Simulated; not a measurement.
## Magnetic state of GdAlGa from several starts

Aim: find out whether GdAlGa carries moments, and which collinear order costs least.

Main program and level: unnamed code; LDA with U = 4.8 eV on Gd f; plane-wave spin-polarised DFT, collinear, default PAW files, self-consistent single point.

### 1. The starting structure

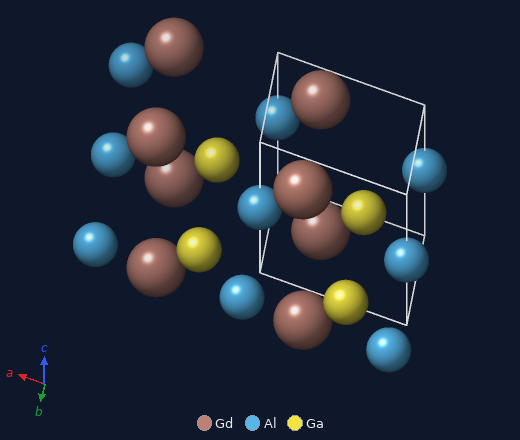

The starting structure, seen from a free direction (gadolinium pink, aluminium blue, gallium yellow). 2×2×1 cells are drawn. Some periodic images of atoms are drawn too.

Coordinates:

```cif
data_structure
_symmetry_space_group_name_H-M 'P-6m2'
_symmetry_Int_Tables_number 187
_cell_length_a 4.4499
_cell_length_b 4.4499
_cell_length_c 3.7145
_cell_angle_alpha 90.000
_cell_angle_beta 90.000
_cell_angle_gamma 120.000
_cell_volume 63.70
loop_
_atom_site_label
_atom_site_type_symbol
_atom_site_symmetry_multiplicity
_atom_site_Wyckoff_symbol
_atom_site_fract_x
_atom_site_fract_y
_atom_site_fract_z
_atom_site_occupancy
Gd1 Gd 1 e 0.66667 0.33333 0.00000 1
Al1 Al 1 b 0.00000 0.00000 0.50000 1
Ga1 Ga 1 d 0.33333 0.66667 0.50000 1
```

### 2. Start 1: ferro +

The first start has every moment pointing the same way.

File input.yaml:

```yaml
crystal:
  lattice:
    - [4.4499260338, 0.0, 0.0]
    - [-2.2249630169, 3.8537489902, 0.0]
    - [0.0, 0.0, 3.714484]
  atoms:
    - { symbol: Gd, position: [0.66666667, 0.33333333, 0.0], spin: 7.0 }
    - { symbol: Al, position: [0.0, 0.0, 0.5] }
    - { symbol: Ga, position: [0.33333333, 0.66666667, 0.5] }
magnetization:
  spin_polarized: true
kpoints:
  mp_grid: { grid: [12, 12, 12] }
hamiltonian:
  xc: lda
  hubbard: { sites: [{ species: Gd, l: f, u_eff: 4.8 }] }
scf:
  occupations: { method: fermi_dirac, width: 0.1 }
  lower_state_search: "off"
checkpoint:
  write: ground.run
  compress: false
  write_wavefunctions: false
  write_every: 100000
```

The run is started by

```bash
> dft run input.yaml --threads 2 --pin off --max-ram 5120MiB --backend cpu --events-out ev --progress --plain --runs-dir out
```

Numbers of over 12 decimals in the logs are rounded to 6 here.

Log:

```text
Gd: projections on atomic orbitals take those of the free atom [Kr 4d10] 4f7 5s2 5p6 5d1 6s2, of charge +0.00 (hamiltonian.pseudopotentials.projection_atoms); the dataset's partial waves leave at most 2.5e-4 of an orbital's norm unspanned inside its sphere
Al: projections on atomic orbitals take those of the free atom [Ne] 3s2 3p1, of charge +0.00 (hamiltonian.pseudopotentials.projection_atoms); the dataset's partial waves leave at most 3.3e-8 of an orbital's norm unspanned inside its sphere
Ga: projections on atomic orbitals take those of the free atom [Ar] 3d10 4s2 4p1, of charge +0.00 (hamiltonian.pseudopotentials.projection_atoms); the dataset's partial waves leave at most 1.1e-6 of an orbital's norm unspanned inside its sphere
Engine: dft, aarch64-unknown-linux-gnu
Pseudopotentials: kind: paw
Pseudopotential: Gd, paw, valence charge 18, recommended cutoff 420 eV (normal), Gd.paw
Pseudopotential: Al, paw, valence charge 3, recommended cutoff 420 eV (normal), Al.paw
Pseudopotential: Ga, paw, valence charge 13, recommended cutoff 420 eV (normal), Ga.paw
Functional definition: SPW92
  exchange = slater_x
  correlation = pw_c
Crystal: 3 atoms, lattice volume = 63.699 Å³
Basis set: ecut = 420 eV, 1267 PW (Γ)
Bands: 25, of which v1, the nominal top of the filled ones, is band 17 counted from 1 (16 counted from 0)
Symmetry: 12 space group operations
Space group: P-6m2 (ITA 187), of the structure as read, at distance tolerance 4.0e-5 Å
Magnetic group: BNS 187.209 (UNI 1439), of the structure as read, at distance tolerance 4.0e-5 Å
k-points: 133 of 1728 (time reversal used)
Non-local potential: Gd, projectors of the file, l = 0: 3, l = 1: 2, l = 2: 2, l = 3: 3
Non-local potential: Al, projectors of the file, l = 0: 2, l = 1: 2, l = 2: 1
Non-local potential: Ga, projectors of the file, l = 0: 2, l = 1: 2, l = 2: 3, l = 3: 1
PAW form: soft (Blöchl's): semilocal exchange-correlation on the pseudo side does not see the compensation charge
PAW frozen core: Gd, regenerated for the run's functional, and the local potential with it (the file was generated under x = pbe(κ = 0.804, μ = 0.219515), c = pbe(β = 0.066725))
PAW frozen core: Al, regenerated for the run's functional, and the local potential with it (the file was generated under x = pbe(κ = 0.804, μ = 0.219515), c = pbe(β = 0.066725))
PAW frozen core: Ga, regenerated for the run's functional, and the local potential with it (the file was generated under x = pbe(κ = 0.804, μ = 0.219515), c = pbe(β = 0.066725))
PAW one-centre angular grid: Gd, 590 points (default); XC on 64 Gauss nodes
PAW one-centre angular grid: Al, 110 points (default); XC on 64 Gauss nodes
PAW one-centre angular grid: Ga, 590 points (default); XC on 64 Gauss nodes
Initial density: superposition of atomic densities (chi_scale 0.1, normalization cell)
Starting moments: Σ|m| = 7 μB on 1 of 3 sites
Initial wavefunctions: pseudopotential atomic-orbital guess
Functional: x = slater, c = lda
SCF iter   1: F=—  HF=-13346.291917 eV  |F-HF|=—  |Δ(HF+E_count)|=         —  Δρ=2.16e-1 (↑1.71e-1 ↓2.16e-1)  dr2=1.84e0  dr2_m=2.17e1  M=7.541 μB ∫|m|=7.607 μB  β_m=1.00  ethr=3.10e-3  ⟨swp⟩=5.8  Hψ=30352  notcnv=0
preconditioner: auto → Kerker (q_TF=auto, 2.457 Å⁻¹)  [metal: Δε(μ)=0.011 eV  Ē_g=13.207 eV  σ=0.100 eV  W_gap=0.03  n_scr=20 (ndim 8)  ℏωp=26.3 eV  f_vac=0.000  D(μ)=1.39/eV (n_scr^D=8)]
spin=Collinear: Kerker preconditioning applied to the charge; magnetization (m = ρ↑ − ρ↓) channel mixes plain (no charge-response kernel on spin).
SCF iter   2: F=—  HF=-13342.566572 eV  |F-HF|=—  |Δ(HF+E_count)|=    3.73e0  Δρ=2.91e-2 (↑1.10e-2 ↓2.91e-2)  dr2=7.42e-1  dr2_m=1.25e-1  M=7.320 μB ∫|m|=7.412 μB  β_m=0.30  ethr=3.10e-3  ⟨swp⟩=2.6  Hψ=16156  notcnv=0  defer=212
SCF iter   3: F=—  HF=-13345.745543 eV  |F-HF|=—  |Δ(HF+E_count)|=    3.18e0  Δρ=1.46e-2 (↑1.30e-2 ↓1.46e-2)  dr2=7.54e-2  dr2_m=9.61e-2  M=7.298 μB ∫|m|=7.389 μB  β_m=0.30  ethr=2.18e-3  ⟨swp⟩=2.9  Hψ=13757  notcnv=0  defer=206
SCF iter   4: F=—  HF=-13347.102218 eV  |F-HF|=—  |Δ(HF+E_count)|=    1.36e0  Δρ=1.13e-2 (↑1.13e-2 ↓8.68e-3)  dr2=4.76e-3  dr2_m=5.77e-2  M=7.282 μB ∫|m|=7.373 μB  β_m=1.00  ethr=2.22e-4  ⟨swp⟩=2.7  Hψ=15363  notcnv=0  defer=204
SCF iter   5: F=—  HF=-13347.633171 eV  |F-HF|=—  |Δ(HF+E_count)|=   5.31e-1  Δρ=3.06e-3 (↑3.06e-3 ↓1.36e-3)  dr2=6.38e-3  dr2_m=8.09e-4  M=7.238 μB ∫|m|=7.327 μB  β_m=0.30  ethr=1.40e-5  ⟨swp⟩=2.2  Hψ=12441  notcnv=0  defer=193
SCF iter   6: F=—  HF=-13347.995714 eV  |F-HF|=—  |Δ(HF+E_count)|=   3.63e-1  Δρ=1.05e-3 (↑1.05e-3 ↓4.93e-4)  dr2=1.16e-4  dr2_m=3.02e-4  M=7.230 μB ∫|m|=7.317 μB  β_m=0.30  ethr=1.40e-5  ⟨swp⟩=2.3  Hψ=13516  notcnv=0  defer=191
Mixer restart at iter 6: flushing history
spin-set hold released at iteration 6 (site moments contracting): the magnetisation degrees of freedom join the quasi-Newton model from the next iteration; the mixer history was flushed
SCF iter   7: F=—  HF=-13348.175444 eV  |F-HF|=—  |Δ(HF+E_count)|=   1.80e-1  Δρ=8.59e-4 (↑8.59e-4 ↓5.98e-4)  dr2=2.03e-4  dr2_m=2.31e-4  M=7.226 μB ∫|m|=7.311 μB  β_m=0.65  ethr=3.42e-7  ⟨swp⟩=3.0  Hψ=12932  notcnv=0  defer=179
SCF iter   8: F=—  HF=-13348.356165 eV  |F-HF|=—  |Δ(HF+E_count)|=   1.81e-1  Δρ=1.46e-3 (↑1.46e-3 ↓1.64e-4)  dr2=1.07e-3  dr2_m=3.43e-4  M=7.215 μB ∫|m|=7.296 μB  β_m=0.58  ethr=3.42e-7  ⟨swp⟩=3.0  Hψ=17965  notcnv=0  defer=175
SCF iter   9: F=—  HF=-13348.355383 eV  |F-HF|=—  |Δ(HF+E_count)|=   7.82e-4  Δρ=3.70e-4 (↑3.70e-4 ↓2.09e-4)  dr2=2.78e-5  dr2_m=4.59e-5  M=7.216 μB ∫|m|=7.297 μB  β_m=0.75  ethr=3.42e-7  ⟨swp⟩=2.6  Hψ=13558  notcnv=0  defer=132
SCF iter  10: F=—  HF=-13348.355419 eV  |F-HF|=—  |Δ(HF+E_count)|=   3.54e-5  Δρ=1.45e-4 (↑1.45e-4 ↓5.29e-5)  dr2=1.29e-5  dr2_m=3.98e-6  M=7.216 μB ∫|m|=7.297 μB  β_m=0.87  ethr=8.18e-8  ⟨swp⟩=2.5  Hψ=11775  notcnv=0  defer=132
SCF iter  11: F=—  HF=-13348.355415 eV  |F-HF|=—  |Δ(HF+E_count)|=   3.59e-6  Δρ=1.31e-5 (↑1.29e-5 ↓1.31e-5)  dr2=5.60e-7  dr2_m=6.32e-9  M=7.216 μB ∫|m|=7.297 μB  β_m=0.93  ethr=3.78e-8  ⟨swp⟩=2.5  Hψ=10855  notcnv=0  defer=132
SCF iter  12: F=—  HF=-13348.355415 eV  |F-HF|=—  |Δ(HF+E_count)|=   1.44e-7  Δρ=1.00e-5 (↑9.59e-6 ↓1.00e-5)  dr2=1.62e-7  dr2_m=5.22e-10  M=7.216 μB ∫|m|=7.297 μB  β_m=0.75  ethr=1.65e-9  ⟨swp⟩=2.0  Hψ=11099  notcnv=0  defer=132
SCF iter  13: F=-13348.355415 eV  HF=-13348.355415 eV  |F-HF|=1.02e-8  |Δ(HF+E_count)|=   1.96e-7  Δρ=4.03e-6 (↑2.36e-6 ↓4.03e-6)  dr2=1.72e-8  dr2_m=2.02e-9  M=7.216 μB ∫|m|=7.297 μB  ethr=2.94e-10  ⟨swp⟩=3.3  Hψ=14479  notcnv=0
SCF 1 converged in 13 iterations: F = -13348.355415 eV  dr2 = 1.72e-8
  greatest PAW one-centre occupation: 0.997 electrons in one spin orbital (limit 2), on the Gd atom at site 0 (counted from 0), in its partial waves of l = 0
SCF converged after 13 iterations
Magnetization: 7.2163 μB (20.6081 up, 13.3919 down)
Absolute magnetization: 7.2946 μB (∫|ρ↑−ρ↓|, with the PAW one-centre terms)
Spin contamination: 0.0230 ħ² per cell (⟨S²⟩ above its minimum at these occupations)
Per-site moments (μB) at R_I (Å): [(7.116778, 1.307694), (-0.011877, 1.059781), (-0.014379, 1.059781)]
Free energy (F): -13348.355415 eV
Harris-Foulkes:  -13348.355415 eV  (|F-HF|=1.02e-8)
Internal energy: -13348.310889 eV  (E = F + TS)
E sigma→0 (E₀):  -13348.333152 eV
Entropy (-TS):   -0.044526 eV (-14.842 meV/atom)
Fermi energy:    10.905974 eV
--- Per-component energies (eV) ---
  E_band       = -74.856185
  E_kinetic    = 544.875118
  E_local      = -4174.405483  (includes V_loc(G=0)·N_el)
  E_nonlocal   = 726.757575
  E_hartree    = 1853.659139
  E_xc         = -341.322355
  E_vxc        = -342.697976  (∫ρ·V_xc dr)
  E_hubbard    = 0.063808  (on-site DFT+U / exact-exchange correction)
  E_vhub       = -16.710612  (the Hubbard potential's part of the band-sum identity)
  E_paw        = -8597.570368  (= ΣΔE_a)
  E_vpaw       = -519.992080  (= ΣTr[D̂ρ^β])
  E_aug_tail   = -0.000125  (compensation charges beyond the density's cutoff)
  E_ewald      = -3363.431427
  E_core_change = 3.063230  (= ΣΔE_core)
  E_smearing   = -0.044526  (= −TS)
  E_closure    = -0.000000  (closes the sum)
  Σ components = -13348.355415   (vs F -13348.355415, Δ=0.00e0)
Occupation matrices written to <dir>
```

Run time: 36 s. Hardware: 2 threads of Arm Neoverse V1, shared host; peak memory 0.72 GiB.

Site moment by atom:

| atom | site moment (μB) |
| --- | --- |
| Gd1 | 7.12 |
| Al2 | -0.01 |
| Ga3 | -0.01 |

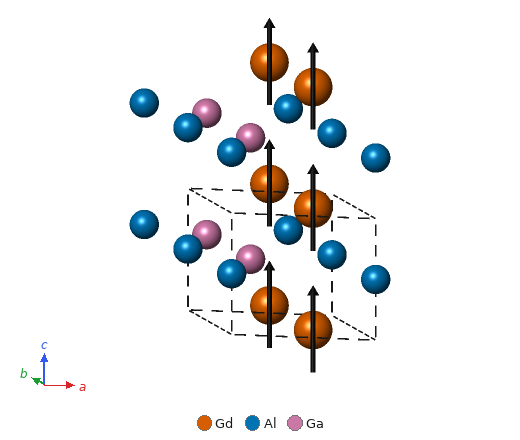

Site moment as arrows, the longest 7.12 μB. Up and down stand for the sign. Arrows give size and sign along the axis of quantisation, drawn up and down the page. 1×2×2 cells are drawn. Some periodic images of atoms are drawn too.

The run ends ferromagnetic, with moments up to 7.12 μB.

### 3. Order 2, typed as antiferro q=(0,1/2,0) +−

Wavevectors q are in fractions of the reciprocal vectors of the first cell as typed.

Opposed moments come next; the k mesh has the same density, so that energies compare.

This order needs a doubled cell of 6 atoms.

input.yaml, the sections that differ from step 2:

```yaml
crystal:
  lattice:
    - [4.4499260338, 0.0, 0.0]
    - [-4.4499260338, 7.7074979804, 0.0]
    - [0.0, 0.0, 3.714484]
  atoms:
    - { symbol: Gd, position: [0.66666667, 0.166666665, 0.0], spin: 7.0 }
    - { symbol: Gd, position: [0.66666667, 0.666666665, 0.0], spin: -7.0 }
    - { symbol: Al, position: [0.0, 0.0, 0.5] }
    - { symbol: Al, position: [0.0, 0.5, 0.5] }
    - { symbol: Ga, position: [0.33333333, 0.333333335, 0.5] }
    - { symbol: Ga, position: [0.33333333, 0.833333335, 0.5] }
kpoints:
  mp_grid: { grid: [12, 6, 12] }
# magnetization, hamiltonian, scf, checkpoint: as in step 2
```

Log:

```text
[...]
Crystal: 6 atoms, lattice volume = 127.399 Å³
Basis set: ecut = 420 eV, 2503 PW (Γ)
Bands: 50, of which v1, the nominal top of the filled ones, is band 34 counted from 1 (33 counted from 0)
Symmetry: 4 space group operations
[...]
k-points: 175 of 864 (time reversal used)
[...]
Starting moments: Σ|m| = 14 μB on 2 of 6 sites
Starting magnetic order: antiferromagnet; a translation exchanges its spin sublattices: spin-degenerate at every k-point
[...]
SCF iter   1: F=—  HF=-26692.655610 eV  |F-HF|=—  |Δ(HF+E_count)|=         —  Δρ=1.95e-1 (↑1.95e-1 ↓1.95e-1)  dr2=3.63e0  dr2_m=4.35e1  M=0.000 μB ∫|m|=15.191 μB  β_m=1.00  ethr=3.10e-3  ⟨swp⟩=6.6  Hψ=35268  notcnv=0  defer=111
[...]
SCF iter  17: F=-26696.719364 eV  HF=-26696.719364 eV  |F-HF|=5.44e-8  |Δ(HF+E_count)|=   5.09e-8  Δρ=4.73e-6 (↑4.73e-6 ↓4.73e-6)  dr2=3.94e-8  dr2_m=1.93e-8  M=0.000 μB ∫|m|=14.648 μB  ethr=1.45e-10  ⟨swp⟩=1.0  Hψ=24224  notcnv=0
SCF 1 converged in 17 iterations: F = -26696.719364 eV  dr2 = 3.94e-8
[...]
SCF converged after 17 iterations
Magnetization: 0.0000 μB (34.0000 up, 34.0000 down)
Absolute magnetization: 14.6495 μB (∫|ρ↑−ρ↓|, with the PAW one-centre terms)
[...]
Per-site moments (μB) at R_I (Å): [(7.129713, 1.307694), (-7.129713, 1.307694), (0.00163647, 1.059781), (-0.00163647, 1.059781), (-0.000972857, 1.059781), (0.000972857, 1.059781)]
Free energy (F): -26696.719364 eV
[...]
Internal energy: -26696.633309 eV  (E = F + TS)
E sigma→0 (E₀):  -26696.676337 eV
Entropy (-TS):   -0.086055 eV (-14.343 meV/atom)
Fermi energy:    10.900738 eV
[...]
Occupation matrices written to <dir>
```

Run time: 2.5 min. Hardware: 2 threads; peak memory 1.7 GiB.

Site moment by atom:

| atom | site moment (μB) |
| --- | --- |
| Gd1 | 7.13 |
| Gd2 | -7.13 |
| Al3 | 0.00 |
| Al4 | 0.00 |
| Ga5 | 0.00 |
| Ga6 | 0.00 |

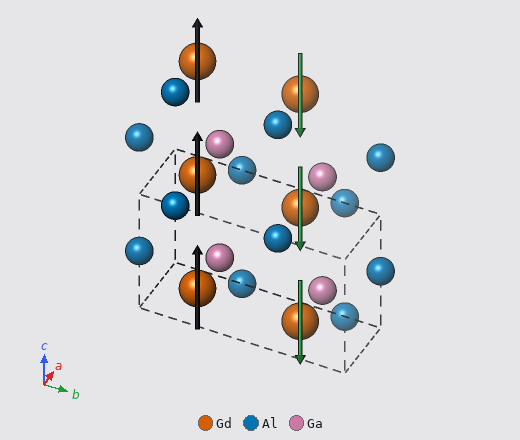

Site moment as arrows, the longest 7.13 μB. Up and down stand for the sign. Arrows give size and sign along the axis of quantisation, drawn up and down the page. The two directions have two colours. 1×1×2 cells are drawn. Some periodic images of atoms are drawn too.

The run ends antiferromagnetic, with moments up to 7.13 μB, 1.42 meV an atom below the first run in free energy.

(Continued in part 2 of 2.)

[Logs and program files are shortened in this print: banners, set-up blocks, solver, clock and traceback lines can be left out without a mark of their own.]

[Logs are printed without paths, hosts, clocks, repeated set-up lines and the standing remarks that a program may print on its own settings, such as how far it seeks lower states.]

[Hosts, paths, dates, database ids (printed as entryN), source tags and the programs' standing remarks are cut or masked in the printed files.]

[Where a cell is said to come from a database of computed structures, the database is the Materials Project.]
